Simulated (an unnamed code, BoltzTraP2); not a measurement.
**CsLuS2: band edges, effective masses and transport**

Wanted: the gap, valleys, effective masses and constant-relaxation-time transport of CsLuS2.

Main program and level: unnamed code; DFT PBEsol, scalar-relativistic, plane waves, PAW.

## 1. The starting structure

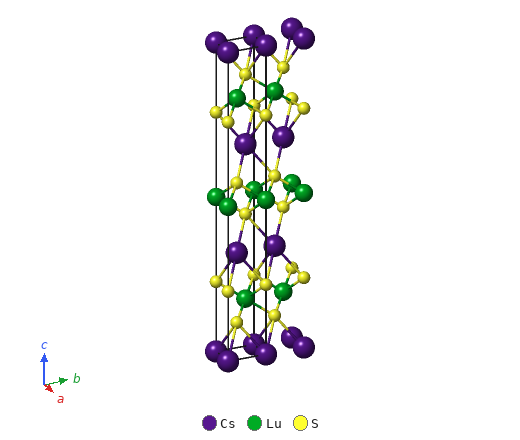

The starting structure, seen slightly off an axis (caesium purple, lutetium green, sulfur yellow). 1×2×1 cells are drawn. This picture shows the conventional cell, with its axes. Bonds to atoms that aren't drawn are left out. Some periodic images of atoms are drawn too.

## 2. A first look on a coarse mesh

A cheap first run: it tells metal from semiconductor and sets the mesh and the occupations of what follows.

input.yaml reads:

```yaml
crystal:
  lattice:
    - [1.994015, 1.151245, 8.045129]
    - [-1.994015, 1.151245, 8.045129]
    - [0.0, -2.30249, 8.045129]
  atoms:
    - { symbol: Cs, position: [1.0, 0.0, 0.0] }
    - { symbol: Lu, position: [0.5, 0.5, 0.5] }
    - { symbol: S, position: [0.774083, 0.774083, 0.774083] }
    - { symbol: S, position: [0.225917, 0.225917, 0.225917] }
kpoints:
  mp_grid: { grid: [6, 6, 6] }
hamiltonian:
  xc: pbesol
scf:
  occupations: { method: gaussian, width: 0.1 }
output:
  forces: true
  stress: true
  eigenvalues: true
```

The run is started by

```
dft run input.yaml --threads 2 --pin off --max-ram 5120MiB --backend cpu --events-out ev --progress --plain --runs-dir out
```

Numbers of over 12 decimals in the logs are rounded to 6 here.

Log:

```text
basis.fft_grid_basis auto: the FFT boxes are laid along the combinations [[1, 0, -1], [0, 1, -1], [0, 0, 1]] of the cell's own vectors, 3.988, 3.988 and 8.368 Å long. The dense box has 27×27×60 points. Along the cell's own vectors, as sized, it would have 60×60×60, 4.94 times as many. Of the 12 symmetry operations that the crystal satisfies within crystal.symmetry.tolerance (time reversal apart; of a slab, those that [...]
Engine: dft, x86_64-unknown-linux-gnu
Pseudopotentials: kind: paw
Pseudopotential: Cs, paw, valence charge 9, recommended cutoff 420 eV (normal), Cs.paw
Pseudopotential: Lu, paw, valence charge 25, recommended cutoff 420 eV (normal), Lu.paw
Pseudopotential: S, paw, valence charge 6, recommended cutoff 420 eV (normal), S.paw
Functional definition: PBEsol
  exchange = pbesol_x
  correlation = pbesol_c
Crystal: 4 atoms, lattice volume = 110.810 Å³
Basis set: ecut = 420 eV, 2193 PW (Γ), FFT grids on a1−a3, a2−a3, a3, exchange–correlation on 54×54×120 points (8 copies of the dense FFT grid, shifted against one another)
Bands: 28, of which v1, the nominal top of the filled ones, is band 23 counted from 1 (22 counted from 0)
Symmetry: 12 space group operations
Space group: R-3m (ITA 166), of the structure as read, at distance tolerance 4.8e-5 Å
k-points: 32 of 216
Non-local potential: Cs, projectors of the file, l = 0: 3, l = 1: 2, l = 2: 2, l = 3: 2
Non-local potential: Lu, projectors of the file, l = 0: 3, l = 1: 2, l = 2: 2, l = 3: 3
Non-local potential: S, projectors of the file, l = 0: 2, l = 1: 2, l = 2: 2
PAW form: soft (Blöchl's): semilocal exchange-correlation on the pseudo side does not see the compensation charge
PAW frozen core: Cs, regenerated for the run's functional, and the local potential with it (the file was generated under x = pbe(κ = 0.804, μ = 0.219515), c = pbe(β = 0.066725))
PAW frozen core: Lu, regenerated for the run's functional, and the local potential with it (the file was generated under x = pbe(κ = 0.804, μ = 0.219515), c = pbe(β = 0.066725))
PAW frozen core: S, regenerated for the run's functional, and the local potential with it (the file was generated under x = pbe(κ = 0.804, μ = 0.219515), c = pbe(β = 0.066725))
PAW one-centre angular grid: Cs, 194 points (default); XC on 64 Gauss nodes
PAW one-centre angular grid: Lu, 590 points (default); XC on 64 Gauss nodes
PAW one-centre angular grid: S, 110 points (default); XC on 64 Gauss nodes
Initial density: superposition of atomic densities (neutral atoms: chi_scale 0, normalization atom), corrected by the library's trained network
Initial wavefunctions: pseudopotential atomic-orbital guess
Functional: x = pbesol(κ = 0.804, μ = 0.123457), c = pbesol(β = 0.046)
SCF iter   1: F=—  HF=-21974.437242 eV  |F-HF|=—  |Δ(HF+E_count)|=         —  Δρ=4.28e-3  dr2=3.69e-2  ethr=1.77e-3  ⟨swp⟩=7.8  Hψ=4780  notcnv=0
preconditioner: auto → Resta (q_TF=auto, 2.356 Å⁻¹)  ε∞=6.0  [insulator: Δε(μ)=1.800 eV  Ē_g=9.759 eV  σ=0.100 eV  W_gap=1.00  n_scr=30 (ndim 8)  ℏωp=21.7 eV  f_vac=0.025  D(μ)=0.00/eV (n_scr^D=0)  ε∞_Penn≈6.0]
SCF iter   2: F=—  HF=-21974.426301 eV  |F-HF|=—  |Δ(HF+E_count)|=   1.09e-2  Δρ=1.73e-3  dr2=5.70e-3  ethr=8.03e-5  ⟨swp⟩=2.7  Hψ=1923  notcnv=0
SCF iter   3: F=—  HF=-21974.425390 eV  |F-HF|=—  |Δ(HF+E_count)|=   9.10e-4  Δρ=5.13e-4  dr2=2.41e-4  ethr=1.24e-5  ⟨swp⟩=2.0  Hψ=1465  notcnv=0
automatic band count: iteration 3 solves 27 bands in place of 28: the levels show a gap, and the empty bands left out lie too high to hold charge; the band table lists the bands solved (type scf.n_extra_bands for more)
SCF iter   4: F=—  HF=-21974.425501 eV  |F-HF|=—  |Δ(HF+E_count)|=   1.11e-4  Δρ=3.94e-4  dr2=1.63e-4  ethr=5.24e-7  ⟨swp⟩=3.0  Hψ=1867  notcnv=0
SCF iter   5: F=—  HF=-21974.425387 eV  |F-HF|=—  |Δ(HF+E_count)|=   1.14e-4  Δρ=8.89e-5  dr2=1.47e-5  ethr=3.55e-7  ⟨swp⟩=3.0  Hψ=1831  notcnv=0
SCF iter   6: F=—  HF=-21974.425378 eV  |F-HF|=—  |Δ(HF+E_count)|=   9.38e-6  Δρ=2.93e-5  dr2=1.43e-6  ethr=3.20e-8  ⟨swp⟩=2.0  Hψ=1579  notcnv=0
SCF iter   7: F=-21974.425380 eV  HF=-21974.425379 eV  |F-HF|=5.32e-8  |Δ(HF+E_count)|=   1.50e-6  Δρ=6.11e-6  dr2=5.25e-8  ethr=2.17e-10  ⟨swp⟩=8.5  Hψ=6515  notcnv=0
SCF 1 converged in 7 iterations: F = -21974.425380 eV  dr2 = 5.25e-8
  greatest PAW one-centre occupation: 0.998 electrons in one spin orbital (limit 2), on the Lu atom at site 1 (counted from 0), in its partial waves of l = 0
SCF converged after 7 iterations
Free energy (F): -21974.425380 eV
Harris-Foulkes:  -21974.425379 eV  (|F-HF|=5.32e-8)
Internal energy: -21974.425380 eV  (E = F + TS)
E sigma→0 (E₀):  -21974.425380 eV
Fermi energy:    8.458274 eV
--- Per-component energies (eV) ---
  E_band       = -125.123305
  E_kinetic    = 775.904949
  E_local      = -9939.777981  (includes V_loc(G=0)·N_el)
  E_nonlocal   = 669.738302
  E_hartree    = 4305.669934
  E_xc         = -583.733639
  E_vxc        = -561.461188  (∫ρ·V_xc dr)
  E_paw        = -13406.672693  (= ΣΔE_a)
  E_vpaw       = 319.134956  (= ΣTr[D̂ρ^β])
  E_aug_tail   = 0.000029  (compensation charges beyond the density's cutoff)
  E_ewald      = -3797.014507
  E_core_change = 1.460226  (= ΣΔE_core)
  E_smearing   = -0.000000  (= −TS)
  E_closure    = 0.000000  (closes the sum)
  Σ components = -21974.425380   (vs F -21974.425380, Δ=0.00e0)
--- Forces (eV/Å), atoms counted from 1 ---
  atom   1  Cs     0.00000000     0.00000000     0.00000000
  atom   2  Lu     0.00000000     0.00000000     0.00000000
  atom   3  S      0.00000000     0.00000000    -0.04877821
  atom   4  S     -0.00000000    -0.00000000     0.04877821
  max |Σ_I F_I| component: 1.39e-17 eV/Å
--- Stress (GPa, compression-positive) ---
       -1.273942       0.000000       0.000000
        0.000000      -1.273942      -0.000000
        0.000000      -0.000000      -1.965168
  P = ⅓ Tr σ = -1.5044 GPa (-15.044 kbar)
--- Band table (eV; the first three rows and the last of 32) ---
  k-point 0: bands = [... 19 lower, 5.7555, 7.3573, 7.5059, 7.5059, 10.1159, 11.0378, 11.1504, 11.1504]
  k-point 1: bands = [... 19 lower, 5.8559, 6.4432, 7.1773, 7.2547, 10.6408, 10.9657, 11.7151, 11.9337]
  k-point 2: bands = [... 19 lower, 5.8357, 6.0163, 6.7089, 6.8372, 10.2302, 10.8851, 12.0667, 12.5936]
  k-point 31: bands = [... 19 lower, 5.7872, 6.5688, 7.4284, 7.4284, 10.5213, 11.1533, 11.2265, 11.2265]
```

The job ended after 1.9 s (2 threads of Intel Xeon 6975P-C (Granite Rapids), shared host; peak memory 0.5 GiB).

This step gave:

| Quantity | Value |
| --- | --- |
| free energy | -21974.4254 eV |
| pressure | -1.504 GPa |
| energy per atom | -5493.6063 eV |
| volume per atom | 27.70 Å³ |
| VBM k | 0, 0, 0 |
| CBM k | 0, -0.5, -0.5 |
| gap on the ground-state mesh | 1.907 eV |
| direct gap on the ground-state mesh | 2.610 eV |

The cell starts stretched (-1.5 GPa), and the mesh shows a gap of 1.91 eV.

## 3. Relaxing the structure

Band edges move by tens of meV for each per cent of volume, so cell and ions are relaxed before anything is read from the bands.

input.yaml, the sections that differ from step 2:

```yaml
kpoints:
  mp_grid: { grid: [9, 9, 9] }
scf:
  occupations: { method: gaussian, width: 0.02 }
relax:
  adjacent_minimum: "off"
  f_tol: 0.005
  max_steps: 80
  cell: { stress_tol: 0.05 }
# crystal, hamiltonian, output: as in step 2
```

Log:

```text
[...]
Crystal: 4 atoms, lattice volume = 110.810 Å³
Basis set: ecut = 420 eV, 2193 PW (Γ), FFT grids on a1−a3, a2−a3, a3, exchange–correlation on 54×54×120 points (8 copies of the dense FFT grid, shifted against one another)
Bands: 28, of which v1, the nominal top of the filled ones, is band 23 counted from 1 (22 counted from 0)
Symmetry: 12 space group operations
[...]
k-points: 85 of 729
[...]
SCF iter   1: F=—  HF=-21974.439213 eV  |F-HF|=—  |Δ(HF+E_count)|=         —  Δρ=4.32e-3  dr2=3.78e-2  ethr=1.77e-3  ⟨swp⟩=8.1  Hψ=13657  notcnv=0
[...]
SCF iter   7: F=-21974.427222 eV  HF=-21974.427222 eV  |F-HF|=4.56e-8  |Δ(HF+E_count)|=   1.50e-6  Δρ=7.80e-6  dr2=4.97e-8  ethr=2.17e-10  ⟨swp⟩=12.4  Hψ=19136  notcnv=0
SCF 1 converged in 7 iterations: F = -21974.427222 eV  dr2 = 4.97e-8
[...]
relax step   1: F+E_penalty+E_count = -21974.42722191 eV  Δ(F+E_penalty+E_count) = +0.000e0 eV  max|allowed force component| = 4.905e-2 eV/Å  Δτ_max = 0.0000 Å  P = -1.514 GPa  Ω = 110.810 Å³  (7 SCF iters, dr2 threshold 1.00e-7 eV, accepted)
Crystal: 4 atoms, lattice volume = 106.557 Å³
Basis set: ecut = 420 eV, 2109 PW (Γ), FFT grids on a1−a3, a2−a3, a3, exchange–correlation on 54×54×120 points (8 copies of the dense FFT grid, shifted against one another)
[...]
iter 1 solved again at ethr=4.44e-6 eV; its pass at ethr=3.10e-3 eV (dr2=2.04e-3 eV) is discarded
[...]
SCF iter   7: F=-21974.448792 eV  HF=-21974.448792 eV  |F-HF|=1.13e-7  |Δ(HF+E_count)|=   1.01e-7  Δρ=7.83e-6  dr2=1.25e-7  ethr=8.70e-10  ⟨swp⟩=8.9  Hψ=15625  notcnv=0
SCF 2 converged in 7 iterations: F = -21974.448792 eV  dr2 = 1.25e-7
relax step   2: F+E_penalty+E_count = -21974.44879180 eV  Δ(F+E_penalty+E_count) = -2.157e-2 eV  max|allowed force component| = 6.590e-2 eV/Å  Δτ_max = 0.0206 Å  P = +0.262 GPa  Ω = 106.557 Å³  energy of the carried Pulay correction = +4.382e-4 eV  (7 SCF iters, dr2 threshold 4.00e-7 eV, accepted)
Crystal: 4 atoms, lattice volume = 106.826 Å³
[...]
SCF iter   5: F=-21974.449005 eV  HF=-21974.449005 eV  |F-HF|=7.39e-9  |Δ(HF+E_count)|=   1.79e-7  Δρ=8.63e-6  dr2=1.05e-7  ethr=6.44e-10  ⟨swp⟩=9.0  Hψ=15593  notcnv=0
SCF 3 converged in 5 iterations: F = -21974.449005 eV  dr2 = 1.05e-7
relax step   3: F+E_penalty+E_count = -21974.44900475 eV  Δ(F+E_penalty+E_count) = -2.130e-4 eV  max|allowed force component| = 5.763e-2 eV/Å  Δτ_max = 0.0122 Å  P = -0.072 GPa  Ω = 106.826 Å³  energy of the carried Pulay correction = +4.100e-4 eV  (5 SCF iters, dr2 threshold 2.96e-7 eV, accepted)
[...]
relax step   4: F+E_penalty+E_count = -21974.44942825 eV  Δ(F+E_penalty+E_count) = -4.235e-4 eV  max|allowed force component| = 6.825e-4 eV/Å  Δτ_max = 0.0069 Å  P = -0.007 GPa  Ω = 106.908 Å³  energy of the carried Pulay correction = +4.014e-4 eV  (5 SCF iters, dr2 threshold 2.08e-7 eV, accepted)
[...]
SCF iter   7: F=-21974.449060 eV  HF=-21974.449060 eV  |F-HF|=0.00e0  |Δ(HF+E_count)|=  7.28e-12  Δρ=3.90e-8  dr2=2.60e-12  ethr=1.00e-12  ⟨swp⟩=5.7  Hψ=10844  notcnv=0
SCF 5 converged in 7 iterations: F = -21974.449060 eV  dr2 = 2.60e-12
relax step   5: F+E_penalty+E_count = -21974.44906017 eV  Δ(F+E_penalty+E_count) = +3.681e-4 eV  max|allowed force component| = 8.038e-4 eV/Å  Δτ_max = 0.0000 Å  P = -0.009 GPa  Ω = 106.908 Å³  stress off target by 1.06e-2 GPa  SCF on the basis re-selected at this cell (its energy is not comparable with the rows above)  (7 SCF iters)
basis re-selected at this cell: Δ(F+E_penalty+E_count) = +3.681e-4 eV, ΔP = -0.002 GPa vs the last step (what re-selecting the basis moved, of the pressure what is left beyond the Pulay correction that the steps carried, after the strain that the cell walked since its last selection, with what the two solves' SCF thresholds leave and, on support functions, any second-order correction that the steps lacked; it is no m [...]
SCF converged after 7 iterations
Free energy (F): -21974.449060 eV
[...]
Internal energy: -21974.449060 eV  (E = F + TS)
E sigma→0 (E₀):  -21974.449060 eV
Fermi energy:    8.844500 eV
[...]
--- Forces (eV/Å), atoms counted from 1 ---
  atom   1  Cs     0.00000000     0.00000000    -0.00000000
  atom   2  Lu    -0.00000000     0.00000000     0.00000000
  atom   3  S     -0.00000000    -0.00000000    -0.00080376
  atom   4  S      0.00000000     0.00000000     0.00080376
  max |Σ_I F_I| component: 2.31e-18 eV/Å
--- Stress (GPa, compression-positive) ---
       -0.008619       0.000000      -0.000000
        0.000000      -0.008619       0.000000
       -0.000000       0.000000      -0.010606
  P = ⅓ Tr σ = -0.0093 GPa (-0.093 kbar)
--- Band table (eV; the first three rows and the last of 85) ---
  k-point 0: bands = [... 19 lower, 6.1063, 7.7959, 7.9012, 7.9012, 10.6599, 11.5198, 11.5361, 11.5361, ... 1 higher]
  k-point 1: bands = [... 19 lower, 6.1571, 7.2978, 7.7251, 7.7292, 10.9838, 11.3896, 11.8270, 12.0633, ... 1 higher]
  k-point 2: bands = [... 19 lower, 6.2735, 6.3990, 7.3785, 7.5266, 10.8900, 11.6685, 12.4475, 12.5112, ... 1 higher]
  k-point 84: bands = [... 19 lower, 6.1819, 7.3026, 7.4153, 7.6753, 11.0172, 11.7044, 11.8685, 12.0716, ... 1 higher]
--- Relaxed structure (4 steps of the walk, 4 accepted, 1 SCFs on fresh bases) ---
  F+E_penalty+E_count = -21974.44906017 eV   max|allowed force component| = 8.038e-4 eV/Å   (the final SCF, on the basis selected at the relaxed cell)
  cell:  # Å, volume = 106.9081 Å³
    - [1.975569, 1.140595, 7.907436]
    - [-1.975569, 1.140595, 7.907436]
    - [0, -2.281190, 7.907436]
  atoms:
    - { symbol: Cs, position: [1.0, -5.551115123125783e-17, 0.0] }
    - { symbol: Lu, position: [0.5, 0.5, 0.5] }
    - { symbol: S, position: [0.773006, 0.773006, 0.773006] }
    - { symbol: S, position: [0.226994, 0.226994, 0.226994] }
```

Elapsed: 22 s, on 2 threads; peak memory 0.63 GiB.

The steps of the relaxation:

```
step  energy less that of the first step (eV)  largest force component (eV/Å)  pressure (GPa)  volume (Å³)
   1                                   0.0000                          0.0491           -1.51       110.81
   2                                  -0.0216                          0.0659            0.26       106.56
   3                                  -0.0218                          0.0576           -0.07       106.83
   4                                  -0.0222                          0.0007           -0.01       106.91
  5*                                  -0.0218                          0.0008           -0.01       106.91
```

Relaxation steps marked * repeat the geometry before them on a plane-wave basis chosen anew for their cell, so energy and pressure can jump there.

The run keeps the 12 symmetry operations that it works with, so distortions that break them were not tested.

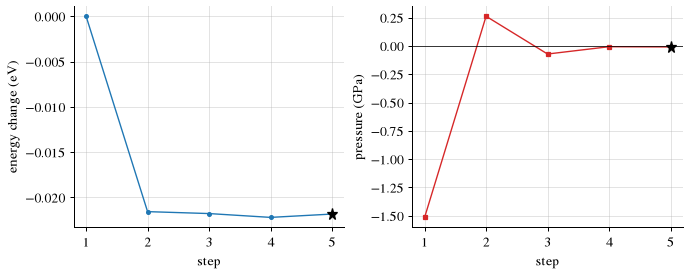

Energy and pressure along the relaxation. Stars mark steps on a basis chosen anew.

```
conventional cell, symmetrised  before   after  change
                         a (Å)   3.988   3.951  -0.9 %
                         b (Å)   3.988   3.951  -0.9 %
                         c (Å)  24.135  23.722  -1.7 %
              volume (Å³/atom)   27.70   26.73  -3.5 %
```

The atoms that moved most (Å, as changes of fractional coordinates times the final cell):

```
atom     dx     dy      dz  length
  S3  0.000  0.000  -0.026   0.026
  S4  0.000  0.000   0.026   0.026
```

Final coordinates:

```cif
data_structure
_symmetry_space_group_name_H-M 'P 1'
_symmetry_Int_Tables_number 1
_cell_length_a 8.2299
_cell_length_b 8.2299
_cell_length_c 8.2299
_cell_angle_alpha 27.779
_cell_angle_beta 27.779
_cell_angle_gamma 27.779
_cell_volume 106.91
loop_
_atom_site_label
_atom_site_type_symbol
_atom_site_fract_x
_atom_site_fract_y
_atom_site_fract_z
_atom_site_occupancy
Cs1 Cs 0.00000 0.00000 0.00000 1
Lu2 Lu 0.50000 0.50000 0.50000 1
S3 S 0.77301 0.77301 0.77301 1
S4 S 0.22699 0.22699 0.22699 1
```

Numbers from this step:

```
free energy                         : -21974.4491 eV
pressure                            : -0.009281 GPa
energy per atom                     : -5493.6123 eV
volume per atom                     : 26.73 Å³
CBM k                               : 0.1111, -0.4444, -0.4444
gap on the ground-state mesh        : 1.887 eV
direct gap on the ground-state mesh : 2.578 eV
```

The relaxation ends with a largest force component of 8.0e-4 eV/Å and a pressure of -0.01 GPa.

## 4. Tight relaxation

The runs that follow take small differences, which need a base closer to rest than an ordinary relaxation gives.

input.yaml reads:

```yaml
crystal:
  lattice:
    - [1.9755687465, 1.1405951476, 7.9074355538]
    - [-1.9755687465, 1.1405951476, 7.9074355538]
    - [0.0, -2.2811902952, 7.9074355538]
  atoms:
    - { symbol: Cs, position: [1.0, 0.0, 0.0] }
    - { symbol: Lu, position: [0.5, 0.5, 0.5] }
    - { symbol: S, position: [0.7730063418, 0.7730063418, 0.7730063418] }
    - { symbol: S, position: [0.2269936582, 0.2269936582, 0.2269936582] }
kpoints:
  mp_grid: { grid: [9, 9, 9] }
hamiltonian:
  xc: pbesol
scf:
  occupations: { method: fixed }
output:
  forces: true
  stress: true
  eigenvalues: true
relax:
  adjacent_minimum: "off"
  f_tol: 0.001
  max_steps: 60
  cell: { stress_tol: 0.01 }
```

Log:

```text
[...]
Crystal: 4 atoms, lattice volume = 106.908 Å³
Basis set: ecut = 420 eV, 2109 PW (Γ), FFT grids on a1−a3, a2−a3, a3, exchange–correlation on 54×54×120 points (8 copies of the dense FFT grid, shifted against one another)
Bands: 28, of which v1, the nominal top of the filled ones, is band 23 counted from 1 (22 counted from 0)
Symmetry: 12 space group operations
[...]
--- Relaxed structure (2 steps of the walk, 2 accepted, 1 SCFs on fresh bases) ---
[...]
cell:  # Å, volume = 106.8815 Å³
    - [1.975404, 1.140500, 7.906787]
    - [-1.975404, 1.140500, 7.906787]
    - [0, -2.281000, 7.906787]
  atoms:
    - { symbol: Cs, position: [1.0, 5.551115123125783e-17, 0.0] }
    - { symbol: Lu, position: [0.5, 0.5, 0.5] }
    - { symbol: S, position: [0.772995, 0.772995, 0.772995] }
    - { symbol: S, position: [0.227005, 0.227005, 0.227005] }
[key lines of the parts left out:]
SCF converged after 9 iterations
Free energy (F): -21974.449061 eV
Fermi energy:    7.904092 eV
P = ⅓ Tr σ = 0.0004 GPa (0.004 kbar)
```

Wall time 14 s (2 threads); peak memory 0.62 GiB; 27 s of CPU time.

Little changed from the start: no atom moved by 0.005 Å and no cell edge by 0.1 %.

Numbers from this step:

```yaml
pressure: 4.39e-4 GPa
volume_per_atom: 26.72 Å³
gap_on_the_ground_state_mesh: 1.886 eV
direct_gap_on_the_ground_state_mesh: 2.577 eV
```

[end of part 1 of 4]

[Launcher and loader lines and one remark on files are left out of these logs.]

[Logs are printed without paths, hosts, clocks, repeated set-up lines and the standing remarks that a program may print on its own settings, such as how far it seeks lower states.]

[Hosts, paths, dates, database ids (printed as entryN), source tags and the programs' standing remarks are cut or masked in the printed files.]
